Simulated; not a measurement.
# Charge state −1 of Au_Al in AlN (F-43m), part 2 of 2

One charge state (−1) of a substitutional impurity in AlN (F-43m), run in a cell of 54 host atoms with 1 Al taken out and 1 Au put in.

Plane-wave PAW DFT, r2SCAN; relaxation and single points of a defect supercell at fixed charge in a uniform background.

So far: Set-up; Geometry, r2SCAN.

## 2. Geometry, r2SCAN (continued)

Level of this step: plane-wave PAW DFT, r2SCAN; relaxation of all atoms of a defect supercell at fixed charge in a uniform background; PAW set soft_1.

Relaxation path:

| step | energy less that of the first step (eV) | largest force component (eV/Å) |
| --- | --- | --- |
| 1 | 0.0000 | 6.8395 |
| 2 | -4.6668 | 2.4416 |
| 3 | -5.6464 | 0.5941 |
| 4 | -5.6557 | 0.4806 |
| 5 | -5.6809 | 0.4467 |
| 6 | -5.6995 | 0.3129 |
| 7 | -5.4890 | 1.0638 |
| 8 | -5.7259 | 0.0480 |
| 9 | -5.7265 | 0.0267 |
| 10 | -5.7272 | 0.0333 |
| 11 | -5.7276 | 0.0352 |
| 12 | -5.7280 | 0.0163 |
| 13 | -5.7280 | 0.0163 |
| 14 | -5.7281 | 0.0056 |
| 15 | -5.7282 | 0.0036 |

Relaxation step 7 was tried and not accepted.

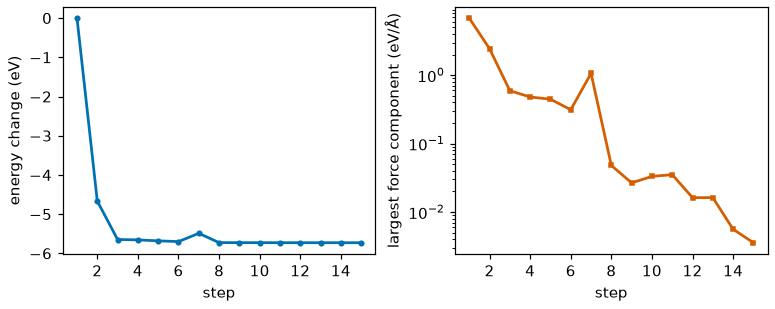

Energy and largest force along the relaxation.

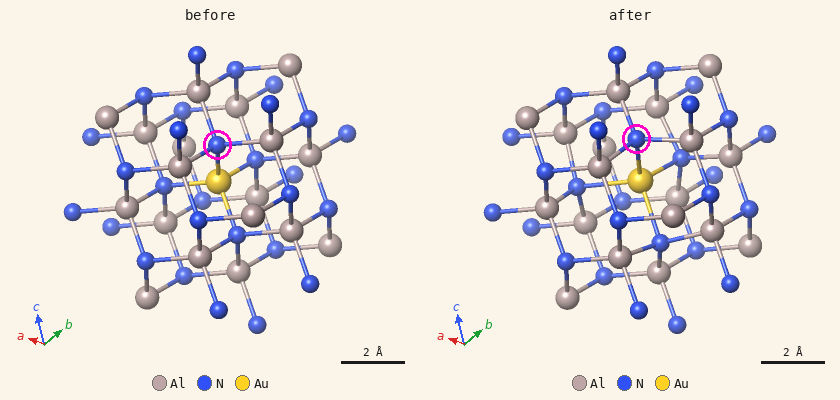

Before and after: the atoms that start within 5 Å of the centre. N36, which moves most, is ringed if it is among them.

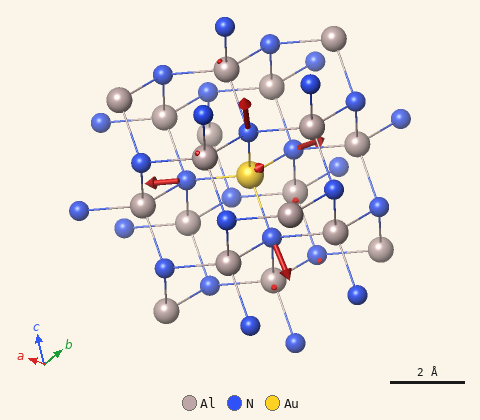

Displacements in the relaxation from the typed sites near the centre, exaggerated, the mean shift taken out; the longest in the cell stands for 0.33 Å.

The atoms that moved most (Å, from the sites as typed, ahead of the random displacement, the mean shift of all atoms taken out):

| atom | dx | dy | dz | length |
| --- | --- | --- | --- | --- |
| N36 | 0.182 | 0.205 | 0.182 | 0.329 |
| N34 | -0.151 | -0.181 | 0.130 | 0.270 |
| N18 | 0.130 | -0.181 | -0.152 | 0.270 |
| N30 | -0.148 | 0.148 | -0.149 | 0.257 |
| Au35 | 0.068 | -0.001 | 0.068 | 0.096 |
| Al17 | -0.022 | -0.021 | -0.019 | 0.036 |
| Al33 | -0.019 | -0.021 | -0.022 | 0.036 |
| Al53 | 0.001 | 0.023 | 0.008 | 0.024 |

The largest force component ends at 0.0036 eV/Å, within the tolerance of 0.02 eV/Å. The energy fell by 5.73 eV, counted from the randomly displaced start.

Neighbours of Au35 at the end:

| atom | distance (Å) |
| --- | --- |
| N36 | 2.144 |
| N18 | 2.161 |
| N34 | 2.162 |
| N30 | 2.229 |
| Al23 | 2.996 |
| Al5 | 3.054 |
| Al21 | 3.054 |
| Al31 | 3.066 |
| Al53 | 3.066 |
| Al13 | 3.094 |
| Al51 | 3.095 |

## 3. Levels and charges at this geometry

The relaxed structure is kept and the sampling changed to a 2×2×2 shifted mesh. This run also reports how far each state near the gap is spread, and the spin density at the nuclei.

The sampling is now a 2×2×2 shifted mesh.

qm1_M1.point/input.yaml

```yaml
crystal:
  checkpoint: "../qm1_M1.relax.run"
  host: checkpoint
total_charge: -1
basis:
  ecutwfc: 500
  xc_grid: 2
hamiltonian:
  xc: r2scan
  pseudopotentials: { kind: paw, paw: { folder: soft_1 } }
kpoints:
  mp_grid: { grid: [2, 2, 2], shift: [0.5, 0.5, 0.5] }
magnetization:
  spin_polarized: true
  initial_magnetization: 1
  spin_locking: { lock_magnetization: hard }
scf:
  occupations: { method: fermi_dirac, width: 0.01 }
  max_iter: 100
output:
  forces: true
  eigenvalues: true
  charged_corrections:
    epsilon: 4.64
    static_epsilon: 8.51
    defect_position: [0.333333, 0.666667, 0.666667]
  eigenstates: { localisation: true }
  populations: true
  efg: {}
checkpoint:
  read: "../qm1_M1.relax.run"
  write: "../qm1_M1.point.run"
  compress: false
  write_wavefunctions: false
  write_every: 100000
```

Run with:

```bash
$ dft run input.yaml --threads 4 --pin off --max-ram 7536MiB --backend cpu --events-out ev --progress --plain --runs-dir out
```

Numbers of over 12 decimals in the logs are rounded to 6 here.

The log of the run:

```text
[...]
crystal.checkpoint: the structure is that of <dir>, a `relax` run, at its step 15: its result, under r2scan at a charge of -1 e; 54 atoms read, 0 with a starting moment; crystal.structure_sha256 for this input is
Au: output.efg is read without spin–orbit coupling, which moves field gradients at and beside such atoms by some per cent and up to a factor of two; PAW files take it under magnetization.noncollinear and magnetization.spin_orbit
[...]
Crystal: 54 atoms, lattice volume = 563.102 Å³
Basis set: ecut = 500 eV, 14331 PW (Γ), exchange–correlation on 144×144×144 points (8 copies of the dense FFT grid, shifted against one another)
Bands: 171, of which v1, the nominal top of the filled ones, is band 117 counted from 1 (116 counted from 0)
Symmetry: 1 space group operations
[...]
k-points: 4 of 8 (time reversal used)
[...]
Stability of the state it starts from, as read at its close in the collinear treatment: not read, because the mixer in use, unlike msr1, does not test its closes by its own steps (another_mixer); its run was given moments
Starting moments: Σ|m| = 1 μB on 54 of 54 sites; this step starts from the density that it was given
[...]
SCF iter   1: F=—  HF=-37675.454271 eV  |F-HF|=—  |Δ(HF+E_count)|=         —  Δρ=3.92e-3 (↑1.78e-3 ↓3.92e-3)  dr2=1.43e-1  dr2_τ=3.04e-3  dr2_m=1.57e-2  M=1.000 μB ∫|m|=1.166 μB  β_m=1.20  ethr=5.97e-5  ⟨swp⟩=9.2  Hψ=8992  notcnv=0  defer=3
[...]
spin=Collinear: Kerker preconditioning applied to the charge; magnetization (m = ρ↑ − ρ↓) channel mixes plain (no charge-response kernel on spin).
SCF iter   2: F=—  HF=-37675.460693 eV  |F-HF|=—  |Δ(HF+E_count)|=   6.42e-3  Δρ=3.30e-3 (↑1.56e-3 ↓3.30e-3)  dr2=1.35e-1  dr2_τ=7.59e-4  dr2_m=5.81e-3  M=1.000 μB ∫|m|=1.146 μB  β_m=1.20  ethr=5.97e-5  ⟨swp⟩=2.8  Hψ=2610  notcnv=0  defer=2  κ⁻¹=1.0e0(r=1)
[...]
SCF iter  29: F=-37675.449385 eV  HF=-37675.449385 eV  |F-HF|=1.07e-8  |Δ(HF+E_count)|=   5.90e-9  Δρ=7.10e-7 (↑6.37e-7 ↓7.10e-7)  dr2=1.65e-8  dr2_τ=4.48e-11  dr2_m=1.28e-10  M=1.000 μB ∫|m|=1.140 μB  ethr=1.35e-11  ⟨swp⟩=3.5  Hψ=3272  notcnv=0
SCF 1 converged in 29 iterations: F = -37675.449385 eV  dr2 = 1.65e-8
[...]
at 2 of the mixer's solves, the last at iteration 11, it left a direction of its history that read negative out of its fit and stepped the other way along it
this state was not tested for a lower state beside it, because the mixer in use, unlike msr1, does not test its closes by its own steps (another_mixer; see scf.mixing.algorithm and scf.lower_state_search)
SCF converged after 29 iterations
Magnetization: 1.0000 μB (117.0000 up, 116.0000 down)
Absolute magnetization: 1.1420 μB (∫|ρ↑−ρ↓|, with the PAW one-centre terms)
[...]
Per-site moments (μB) at R_I (Å): [(2.2524338384937333e-5, 0.777742), (-9.713557043771517e-5, 0.780206), (-6.6579255089769416e-6, 0.779882), [... 51 left out ...]
Free energy (F): -37675.449385 eV
[...]
Internal energy: -37675.445099 eV  (E = F + TS)
E sigma→0 (E₀):  -37675.447242 eV
Entropy (-TS):   -0.004286 eV (-0.079 meV/atom)
Fermi energy:    8.847298 (↑ 10.096775, ↓ 8.847298) eV
[...]
--- Forces (eV/Å), atoms counted from 1 ---
  atom   1  Al     0.01825715     0.08043726    -0.00551388
  atom   2  N     -0.04461392    -0.04520065    -0.00937585
  [... 15 atoms left out ...]
  atom  18  N      0.09008065     0.19148277    -0.13283863
  [... 4 atoms left out ...]
  atom  23  Al     0.08717332     0.03348270     0.08962200
  [... 1 atom left out ...]
  atom  25  Al     0.33096278     0.10954984    -0.09711584
  [... 3 atoms left out ...]
  atom  29  Al    -0.09183496    -0.24298120    -0.09305843
  atom  30  N      0.10863323    -0.12522324     0.09949505
  [... 3 atoms left out ...]
  atom  34  N     -0.13259916     0.18452973     0.10181309
  atom  35  Au    -0.14086059     0.09881718    -0.15365534
  atom  36  N     -0.07786654    -0.11519446    -0.07419847
  [... 10 atoms left out ...]
  atom  47  Al    -0.09489487     0.10889357     0.33514930
  [... 3 atoms left out ...]
  atom  51  Al     0.12370021    -0.21249861     0.01403245
  [... 3 atoms left out ...]
  max |Σ_I F_I| component: 1.10e-2 eV/Å
--- PAW observables at the nuclei: V_zz in 10²¹ V/m², potentials from the cell's mean, atoms counted from 1 ---
  [... 34 lines on atoms farther from the defect left out ...]
  atom  18  N  V_zz =    +4.891859   η = 0.1140   by run symmetry: allowed
            electrostatic potential = -517.145328 V   contact ρ = 1412.132646 e/Å³   contact ρ_s (e/Å³): all electrons +0.231105, valence +0.461992
  [... 8 lines on atoms farther from the defect left out ...]
  atom  23  Al V_zz =    -1.512166   η = 0.0929   by run symmetry: allowed
[...]
atom  25  Al V_zz =    -1.378160   η = 0.3726   by run symmetry: allowed
[...]
atom  29  Al V_zz =    -1.358381   η = 0.4186   by run symmetry: allowed
[...]
atom  30  N  V_zz =    +3.562899   η = 0.1210   by run symmetry: allowed
[...]
atom  34  N  V_zz =    +4.787152   η = 0.1184   by run symmetry: allowed
[...]
atom  35  Au V_zz =   -28.505081   η = 0.1996   by run symmetry: allowed
[...]
atom  36  N  V_zz =    +2.266862   η = 0.1397   by run symmetry: allowed
[...]
atom  47  Al V_zz =    -1.377260   η = 0.3633   by run symmetry: allowed
[...]
atom  51  Al V_zz =    -1.038854   η = 0.3532   by run symmetry: allowed
[...]
--- Charged-cell corrections in eV (Makov–Payne, q = -1.000 e, ε = 4.640 of the electrons, 8.510 with the ions) ---
[...]
E_corr1          = +0.542727  (monopole, q²α_M/2εL)
  F Makov-Payne    = n/a  (the rows are of the electrons' constant alone; dft place-levels tells what screens the charge)
[...]
--- Band table (eV; the first three rows and the last of 8) ---
[...]
[... further k-points left out ...]
--- Löwdin populations: 54 sites ---
  site symbol       q [e]    m [muB]
     0     Al      1.8958    -0.0001
     1      N      6.0526    -0.0001
  [... 15 atoms left out ...]
    17      N      6.0063     0.2327
  [... 4 atoms left out ...]
    22     Al      1.9265     0.0009
  [... 1 atom left out ...]
    24     Al      1.9172    -0.0038
  [... 3 atoms left out ...]
    28     Al      1.9106    -0.0040
    29      N      6.0490     0.1607
  [... 3 atoms left out ...]
    33      N      6.0094     0.2245
    34     Au     18.0263     0.2341
    35      N      6.0799     0.0212
  [... 10 atoms left out ...]
    46     Al      1.9172    -0.0037
  [... 3 atoms left out ...]
    50     Al      1.9219    -0.0029
  [... 3 atoms left out ...]
  spilling = 0.008215 (of n_electrons = 233.000000)
```

It took 2.9 min on 4 threads of Arm Neoverse V2, shared host; peak memory 3.1 GiB; 11 min of CPU time.

In the SCF lines HF is the Harris–Foulkes energy and dr2 the Hartree energy of the density residual, in eV; the loop may stop once dr2 is under the threshold and the program's other checks hold. Hψ counts applications of the Hamiltonian.

Under r2SCAN at a 2×2×2 shifted mesh the largest force component on this structure is 0.34 eV/Å, so it isn't at rest in these settings.

States next to the filling edge at the first k-point, on the run's own zero (eigenstates.tsv). The participation number counts the atoms that a state is spread over, of 54; bands count from 0.

| spin | band | energy (eV) | occupation | participation | largest share on | share |
| --- | --- | --- | --- | --- | --- | --- |
| down | 109 | 6.762 | 1.00 | 23.0 | N50 | 0.09 |
| down | 110 | 6.918 | 1.00 | 30.5 | N40 | 0.06 |
| down | 111 | 6.922 | 1.00 | 29.5 | N44 | 0.06 |
| down | 112 | 7.104 | 1.00 | 10.9 | Au35 | 0.21 |
| down | 113 | 7.120 | 1.00 | 10.2 | Au35 | 0.22 |
| down | 114 | 8.543 | 1.00 | 5.4 | Au35 | 0.32 |
| down | 115 | 8.868 | 0.11 | 5.7 | N30 | 0.28 |
| down | 116 | 9.055 | 0.00 | 5.7 | Au35 | 0.30 |
| down | 117 | 12.135 | 0.00 | 43.4 | Au35 | 0.06 |
| down | 118 | 12.307 | 0.00 | 49.7 | N10 | 0.03 |
| down | 119 | 12.386 | 0.00 | 46.9 | Al9 | 0.04 |
| up | 111 | 6.905 | 1.00 | 27.8 | N44 | 0.07 |
| up | 112 | 7.023 | 1.00 | 12.1 | Au35 | 0.19 |
| up | 113 | 7.059 | 1.00 | 10.7 | Au35 | 0.21 |
| up | 114 | 8.425 | 1.00 | 6.5 | Au35 | 0.30 |
| up | 115 | 8.458 | 1.00 | 5.9 | Au35 | 0.29 |
| up | 116 | 8.476 | 1.00 | 5.8 | Au35 | 0.29 |
| up | 117 | 12.043 | 0.00 | 33.8 | Au35 | 0.09 |
| up | 118 | 12.287 | 0.00 | 47.8 | N10 | 0.03 |
| up | 119 | 12.378 | 0.00 | 46.9 | Al9 | 0.04 |
| up | 120 | 12.382 | 0.00 | 46.9 | Al9 | 0.03 |
| up | 121 | 13.074 | 0.00 | 44.2 | Al15 | 0.04 |

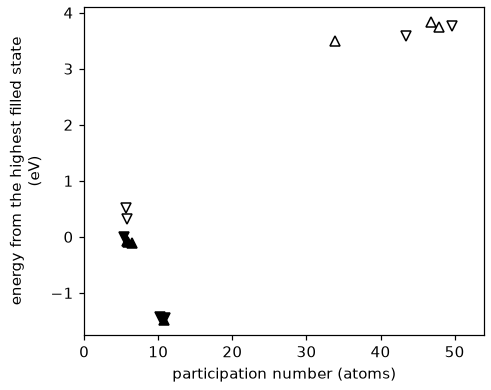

States next to the filling edge at the first k-point: energy against spread. Filled marks are occupied, open marks empty; triangles up and down are the spins.

Valence electrons by atom (Löwdin), nearest atoms first, with the excess over far atoms of the same element, which can also hold differences between inequivalent host sites (the log counts sites from 0):

| atom | distance from the centre (Å) | electrons | excess |
| --- | --- | --- | --- |
| Au35 | 0.10 | 18.026 | - |
| N30 | 2.15 | 6.049 | -0.009 |
| N34 | 2.16 | 6.009 | -0.049 |
| N18 | 2.16 | 6.006 | -0.052 |
| N36 | 2.22 | 6.080 | 0.022 |
| Al47 | 3.09 | 1.917 | 0.021 |
| Al51 | 3.09 | 1.922 | 0.026 |
| Al29 | 3.09 | 1.911 | 0.014 |

The largest moments in the atoms' spheres: Au35 0.21, N18 0.15, N34 0.15, N30 0.11, N50 0.03, N42 0.02 μB.

Contact couplings A = (2/3) μ0 ge μB gN μN ρs / (2S h), for each element's most abundant magnetic isotope:

| atom | isotope | distance from the centre (Å) | contact spin density (e/Å³) | A (MHz) |
| --- | --- | --- | --- | --- |
| Au35 | 197Au | 0.10 | -6.04 | -69.5 |
| N18 | 14N | 2.16 | 0.231 | 11.1 |
| Al13 | 27Al | 3.10 | -0.0640 | -11.1 |
| Al5 | 27Al | 3.11 | -0.0618 | -10.7 |
| N34 | 14N | 2.16 | 0.221 | 10.6 |
| Al51 | 27Al | 3.09 | -0.0613 | -10.6 |
| Al21 | 27Al | 3.10 | -0.0577 | -10.0 |
| N30 | 14N | 2.15 | 0.156 | 7.5 |
| Al17 | 27Al | 3.12 | -0.0416 | -7.2 |
| Al47 | 27Al | 3.09 | -0.0407 | -7.0 |

From the caveats of place-levels on the r2SCAN run of this state at a 2×2×2 shifted mesh, each cut to its opening words:

- charge −1 (1 μB): its alignment with the host at atomic sites is doubtful: the mean over the far sites moves by +0.2755 eV from their farther parts to their nearer, more than [...]
- charge −1 (1 μB): the host's ions (past the first shell or, of a walk that freed a part, those that it held) aren't shown at rest: they stand up to 0.034 Å off their sites, 0.50 [...]
- charge −1 (1 μB): flagged: stability check not made

## 4. Outcome

```yaml
charge: −1
total_moment: 1.00 μB, locked in the input
energy_gained_in_the_first_finished_relaxation_of_this_state_as_set_up: 5.73 eV, from the randomly displaced start
largest_displacement_from_the_ideal_sites: 0.33 Å
neighbours_of_au35: N 2.14, N 2.16, N 2.16, N 2.23, Al 3.00, Al 3.05, Al 3.05, Al 3.07, Al 3.07, Al 3.09, Al 3.09 Å
correction_by_place_levels_image_charge_and_alignment_r2scan: -0.18 eV
move_of_au35_off_its_site: 0.10 Å
states_at_the_filling_edge: filled in part
largest_moment_in_an_atom_s_sphere: 0.21 μB on Au35
```

**Reading.** At charge −1 the cell relaxes by 5.73 eV from its start (a figure that depends in part on that start) in its first finished relaxation; after the last one (r2SCAN) atoms stand up to 0.33 Å from the ideal sites. place-levels (r2SCAN) holds charge −1 at 1 μB, and puts (0/−1) at 1.77 eV and (−1/−2) at 2.58 eV above the valence top, with a gap of 3.92 eV. The energy fell by 5.728 eV from the randomly displaced start; against the sites as typed, N36 ends farthest off, by 0.33 Å, once the mean shift is taken out. Against a neutral run at the same places, place-levels reads the difference in charge as narrow (1.17 Å where it is widest against the cell, wide from 1.31 Å); the carrier so read can be that of either run. Under r2SCAN at a 2×2×2 shifted mesh, some levels at the filling edge are filled in part, under a smearing of 0.01 eV. Keep in mind: r2SCAN makes the gap too small and tends to spread out bound carriers; spin–orbit coupling, which can matter with heavy atoms, is left out; force components of up to 0.34 eV/Å remain in a run at the final settings.

[Logs are printed without paths, hosts, clocks, repeated set-up lines and the standing remarks that a program may print on its own settings, such as how far it seeks lower states.]

[Hosts, paths, dates, database ids (printed as entryN), source tags and the programs' standing remarks are cut or masked in the printed files.]

[A defect's name tells the site on which it was built; relaxed atoms can leave that site.]

[For some hosts the program warned that the k-mesh of the response run may be too coarse for force constants and the static dielectric constant; such warnings are not shown here.]
